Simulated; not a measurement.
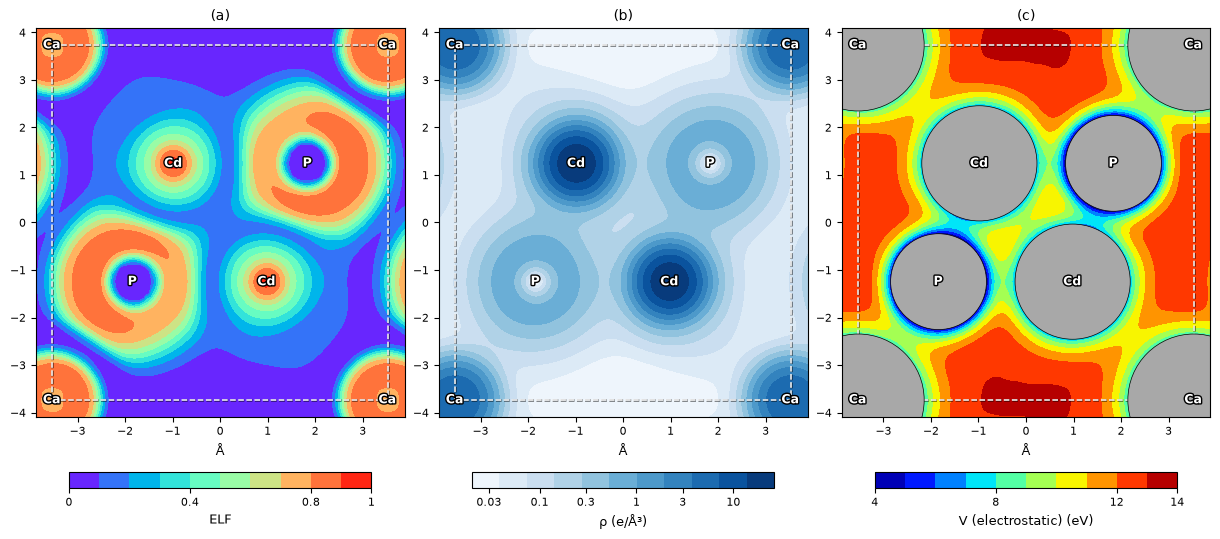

The picture shows: CaCd2P2. (a) electron localisation function; (b) valence pseudo-density; (c) electrostatic potential (local pseudopotential plus Hartree) felt by an electron on the (110) plane of the conventional cell. Grey discs cover the atomic cores in the potential map.

Space group P-3m1.

These are results of DFT PBE, scalar-relativistic, plane waves, PAW, not measurements.

In a PAW calculation such maps are meaningful between the atoms, not at the nuclei.

Describe what can be read from this map.

The plane passes through Ca, Cd and P nuclei. Cd–P (2.63 Å): ρ at the midpoint is about 0.36 e/Å³; the ELF peaks at about 0.85 in the valence shell of P, 0.8 Å from its nucleus, and is about 0.35 at the midpoint. Ca–P (3.01 Å): ρ is about 0.16 e/Å³ halfway, with its minimum of 0.14 e/Å³ about 1.4 Å from Ca; the ELF peaks at about 0.85 in the valence shell of P, 0.9 Å from its nucleus, and is about 0.30 at the midpoint. Cd–P (2.82 Å): the density is about 0.26 e/Å³ at the midpoint; the ELF peaks at about 0.80 in the valence shell of P, 0.8 Å from its nucleus, and drops to about 0.15 between the two atoms. Between the atoms the lowest density in this plane is 0.01 e/Å³. The features right at Ca and Cd lie inside the PAW spheres, where the map follows smoothed inner orbitals and isn't to be read closely. Outside the cores the potential energy rises away from the atoms and is highest about 2.5 Å from the nearest atoms; its zero is arbitrary.

Metal or insulator at this level of theory?

It is gapped, with a Kohn–Sham gap of 0.82 eV on the k-point mesh (the band edges may lie off the mesh, which would make the gap smaller).

Timing: the PBE single point behind this (5 atoms in its input) took 24 s (wall time) on one thread of Arm Neoverse N1, with a peak memory of 0.42 GiB. Launch command: `dft run input.yaml --threads 1 --pin off --max-ram 2048MiB --backend cpu --events-out ev --progress --plain --runs-dir out`. The host was shared, and the program was a development build.
